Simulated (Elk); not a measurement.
# Magnetic state of SrMn2P2 from several starts, part 3 of 3

Wanted: the moments of SrMn2P2 and the energy of each order that was tried.

Elk 11.2.3 (patched build); PBE; all-electron APW+lo, Dirac cores, scalar-relativistic bands.

So far, largest spin moment in the muffin-tin sphere (μB): step 2 (run 1 (ferro ++)) 2.06; step 3 (start 2: antiferro +-) 2.66.

## (6) Orbital moments

Level of this step: PBE; all-electron APW+lo, Dirac cores, scalar-relativistic bands with second-variational spin-orbit coupling (Elk).

Orbital moments arise only with spin–orbit coupling, and measured moments hold them.

The run goes on from the saved lowest state, with the moments along the z axis of the cell.

elk.in reads:

```
tasks
  1
  15

xctype
  20

reducebf
  0.5

epsengy
  1e-05

maxscl
  100

rgkmax
  7.0

nempty
  12

swidth
  0.003

lmaxi
  3

spinpol
  .true.

spinorb
  .true.

cmagz
  .true.

sppath
  './'

avec
  7.27870795991 0.00000000000 0.00000000000
  -3.63935397995 6.30354600004 0.00000000000
  0.00000000000 0.00000000000 13.46571026337

atoms
  3
  'Sr.in'
  1
  0.0000000000 0.0000000000 0.0000000000   0.000000 0.000000 0.000000
  'Mn.in'
  2
  0.6666666700 0.3333333300 0.3877740000   0.000000 0.000000 -0.000175
  0.3333333300 0.6666666700 0.6122260000   0.000000 0.000000 0.000175
  'P.in'
  2
  0.6666666700 0.3333333300 0.7059410000   0.000000 0.000000 0.000000
  0.3333333300 0.6666666700 0.2940590000   0.000000 0.000000 0.000000

ngridk
  8 8 4
```

Command:

```sh
OMP_NUM_THREADS=2 elk
```

Numbers of over 12 decimals in the logs are rounded to 6 here.

What it wrote:

```text
Warning(gndstate): core states of species 3 leak from the muffin-tin :   0.8808358383E-03
Warning(chksvso): spin-orbit splittings by the second variation are low [figures from our tests cut]: local-orbitals by j (lorbdm 7 and 8, zora) mend levels alone

--- INFO.OUT ---
┌─────────────────────────┐
│ Elk code version 11.2.3 │
└─────────────────────────┘

All units are atomic (Hartree, Bohr, etc.)

┌──────────────────────────────────────────┐
│ Ground-state run resuming from STATE.OUT │
└──────────────────────────────────────────┘

Lattice vectors :
   7.278707960       0.000000000       0.000000000
  -3.639353980       6.303546000       0.000000000
   0.000000000       0.000000000       13.46571026

Species : 1 (Sr)
 parameters loaded from : Sr.in
 name : strontium
 nuclear charge    :   -38.00000000
 electronic charge :    38.00000000
 atomic mass :    159721.4892
 muffin-tin radius :    2.600000000
 number of radial points in muffin-tin :   1193
 inner part over the whole radius :   0.9909106339E-02
 number on inner part of muffin-tin    :    847
 approximate nuclear radius :   0.8067967193E-04
 number of mesh points to nuclear radius :    415
 atomic positions (lattice), magnetic fields (Cartesian) :
  1 :   0.00000000  0.00000000  0.00000000    0.00000000  0.00000000  0.00000000

Species : 2 (Mn)
 parameters loaded from : Mn.in
 name : manganese
 nuclear charge    :   -25.00000000
 electronic charge :    25.00000000
 atomic mass :    100145.9370
 muffin-tin radius :    2.209223289
 number of radial points in muffin-tin :    993
 inner part over the whole radius :   0.9885921301E-02
 number on inner part of muffin-tin    :    698
 approximate nuclear radius :   0.7074591925E-04
 number of mesh points to nuclear radius :    332
 atomic positions (lattice), magnetic fields (Cartesian) :
  1 :   0.66666667  0.33333333  0.38777400    0.00000000  0.00000000  0.00000000
  2 :   0.33333333  0.66666667  0.61222600    0.00000000  0.00000000  0.00000000

Species : 3 (P)
 parameters loaded from : P.in
 name : phosphorus
 nuclear charge    :   -15.00000000
 electronic charge :    15.00000000
 atomic mass :    56461.71230
 muffin-tin radius :    2.025121348
 number of radial points in muffin-tin :    793
 inner part over the whole radius :   0.9854957698E-02
 number on inner part of muffin-tin    :    552
 approximate nuclear radius :   0.6081821256E-04
 number of mesh points to nuclear radius :    250
 atomic positions (lattice), magnetic fields (Cartesian) :
  1 :   0.66666667  0.33333333  0.70594100    0.00000000  0.00000000  0.00000000
  2 :   0.33333333  0.66666667  0.29405900    0.00000000  0.00000000  0.00000000

Total number of atoms per unit cell :    5
Total muffin-tin volume :    233.5312778
 ratio of muffin-tin to unit cell volume :   0.3779867435

Spin treatment :
 spin-polarised
 spin-orbit coupling
 global magnetic field (Cartesian) :    0.000000000       0.000000000       0.000000000
 collinear magnetisation in z-direction

Number of Bravais lattice symmetries :   24
Number of crystal symmetries         :    6
Crystal has no inversion symmetry
Complex Hermitian eigensolver will be used

k-point grid :      8     8     4
k-point offset :    0.000000000       0.000000000       0.000000000
k-point set is reduced with full crystal symmetry group
Total number of k-points :       52

Muffin-tin radius times maximum |G+k| :    7.000000000
 using average radius
Maximum |G+k| for APW functions       :    3.162072684
Maximum (1/2)|G+k|²                   :    4.999351829
Maximum |G| for potential and density :    12.00000000
Constant for pseudocharge density :    8
 order of it for each species :   15  15  15
 order of it for pair densities of each species (exact exchange by exxq0 0: 15) :   13  10   7
Radial integration step length :    1

G-vector grid sizes :     28    28    54
Number of G-vectors :    17979

Maximum angular momentum used for
 APW functions            :    8
 outer part of muffin-tin :    6
 inner part of muffin-tin :    3

Number of empty states         :     60
Total number of valence states :    172
Total number of core states    :     68

Third-order local-orbitals added for an l without core states : T
Total number of local-orbitals :     64

Exchange-correlation functional :     20     0     0
 Perdew-Burke-Ernzerhof, Phys. Rev. Lett. 77, 3865 (1996)
 gradient requirement :    1
 generalised gradient approximation (GGA)

Smearing type :    3
 Fermi-Dirac
Smearing width :   0.3000000000E-02
Effective electronic temperature (K) :    947.3250744

Mixing type :    3
 Broyden mixing, J. Phys. A: Math. Gen. 17, L317 (1984)

Potential read in from STATE.OUT

┌──────────────────────────────┐
│ Self-consistent loop started │
└──────────────────────────────┘

[... earlier loops left out ...]

┌──────────────────┐
│ Loop number : 15 │
└──────────────────┘

Energies :
 Fermi                       :     0.279902
 sum of occupied eigenvalues :     -3593.5752123393
 electron kinetic            :      6308.4896117568
 core electron kinetic       :      6005.4293723677
 Coulomb                     :     -12233.487253489
 Coulomb potential           :     -9569.0076976965
 nuclear-nuclear             :     -836.49162167541
 electron-nuclear            :     -13244.588935017
 Hartree                     :      1847.5933032030
 Madelung                    :     -7448.9834046411
 xc potential                :     -332.77896122625
 xc effective B-field        :    -0.278165
 external B-field            :      0.000000
 exchange                    :     -251.09331459712
 correlation                 :     -5.375576
 electron entropic           :    -0.29526067609720E-02
 total energy                :     -6181.4694845703
 (external B-field energy excluded from total)

Density of states at Fermi energy :    102.9657448
 (states/Hartree/unit cell)

Estimated indirect band gap :   0.7524708400E-03
 from k-point 14 to k-point 12
Estimated direct band gap   :   0.1339370082E-01
 at k-point 3

Charges :
 core                        :    68.00000000
 valence                     :    50.00000000
 interstitial                :    9.016812991
 muffin-tins (core leakage)
  species : 1 (Sr)
   atom 1                    :    36.04584006     (  0.2854907166E-04)
  species : 2 (Mn)
   atom 1                    :    23.51709071     ( -0.2199030451E-06)
   atom 2                    :    23.51709071     ( -0.2199030451E-06)
  species : 3 (P)
   atom 1                    :    12.95158276     (  0.8808358383E-03)
   atom 2                    :    12.95158276     (  0.8808358383E-03)
 total in muffin-tins        :    108.9831870
 total calculated charge     :    117.9979350
 total charge                :    118.0000000
 error                       :   0.2065008061E-02

Moments :
 interstitial                :  -0.1391128442E-14
 muffin-tins
  species : 1 (Sr)
   atom 1                    :   0.8251074777E-22
  species : 2 (Mn)
   atom 1                    :    2.655689941
   atom 2                    :   -2.655689941
  species : 3 (P)
   atom 1                    :   0.2800552670E-01
   atom 2                    :  -0.2800552670E-01
 total in muffin-tins        :  -0.1335737077E-14
 total moment                :  -0.2726865518E-14

┌──────────────────────────────┐
│ Self-consistent loop stopped │
└──────────────────────────────┘

Warning : core states of species 3 leak from the muffin-tin :   0.8808358383E-03

Wrote STATE.OUT
```

Wall time 11 min (2 threads of Arm Neoverse V2, shared host); peak memory 0.31 GiB.

Spin moment in the muffin-tin sphere by atom:

| atom | spin moment in the muffin-tin sphere (μB) |
| --- | --- |
| Sr1 | 0.00 |
| Mn2 | 2.66 |
| Mn3 | -2.66 |
| P4 | 0.03 |
| P5 | -0.03 |

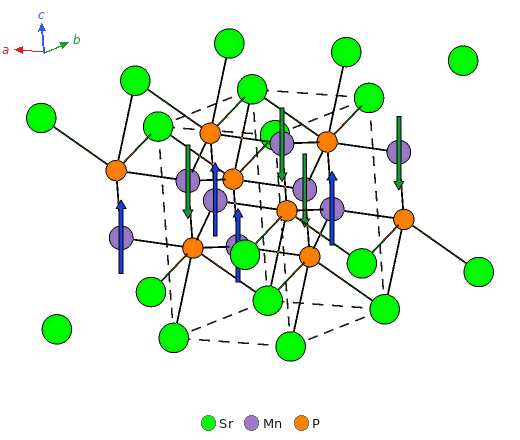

Spin moment in the muffin-tin sphere as arrows, the longest 2.66 μB. Up and down stand for the sign. Arrows give size and sign along the axis of quantisation, drawn up and down the page. The two directions have two colours. Bonds to atoms that aren't drawn are left out. 2×2×1 cells are drawn. Some periodic images of atoms are drawn too.

This step gave:

```yaml
density_of_states_at_the_fermi_level: 3.784 states/eV/cell
moment_between_the_spheres: 0 μB
magnetization: 0 μB
final_state: antiferromagnetic
```

Orbital moment <L> in the sphere by atom:

| atom | x (μB) | y (μB) | z (μB) | size |
| --- | --- | --- | --- | --- |
| Sr1 | 0.0000 | 0.0000 | 0.0000 | 0.0000 |
| Mn2 | 0.0000 | 0.0000 | 0.0233 | 0.0233 |
| Mn3 | 0.0000 | 0.0000 | -0.0233 | 0.0233 |
| P4 | 0.0000 | 0.0000 | -0.0003 | 0.0003 |
| P5 | 0.0000 | 0.0000 | 0.0003 | 0.0003 |

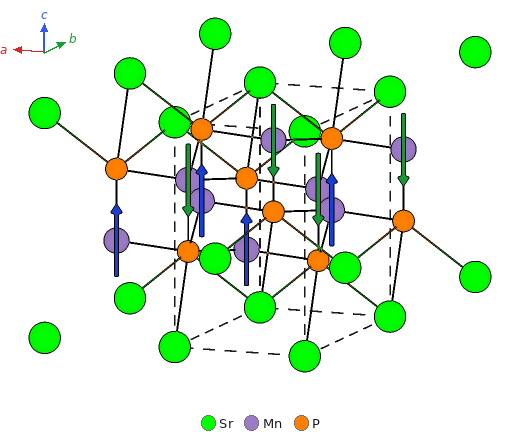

Orbital moment <L> in the sphere as arrows, the longest 0.0233 μB. The two directions have two colours. Bonds to atoms that aren't drawn are left out. 2×2×1 cells are drawn. Some periodic images of atoms are drawn too.

## (7) Results

```
lowest state found                                                   : antiferromagnetic (typed antiferro +-)
largest site moment                                                  : 2.66 μB
next state                                                           : ferromagnetic, 59.3 meV a seeded atom higher
energy gained by spin polarisation                                   : 276 meV a seeded atom
with spin–orbit coupling: largest spin moment and its orbital moment : 2.66 and 0.0233 μB
```

The lowest state found is antiferromagnetic, reached from the start antiferro +-, with moments up to 2.66 μB. The next state costs 59 meV a seeded atom. The orbital moment is almost quenched. Only 3 starts are shown; other collinear patterns, canted and longer-period orders are not.

[Logs and program files are shortened in this print: banners, set-up blocks, solver, clock and traceback lines can be left out without a mark of their own.]

[Logs are printed without paths, hosts, clocks, repeated set-up lines and the standing remarks that a program may print on its own settings, such as how far it seeks lower states.]

[Hosts, paths, dates, database ids (printed as entryN), source tags and the programs' standing remarks are cut or masked in the printed files.]

[Where a cell is said to come from a database of computed structures, the database is the Materials Project.]
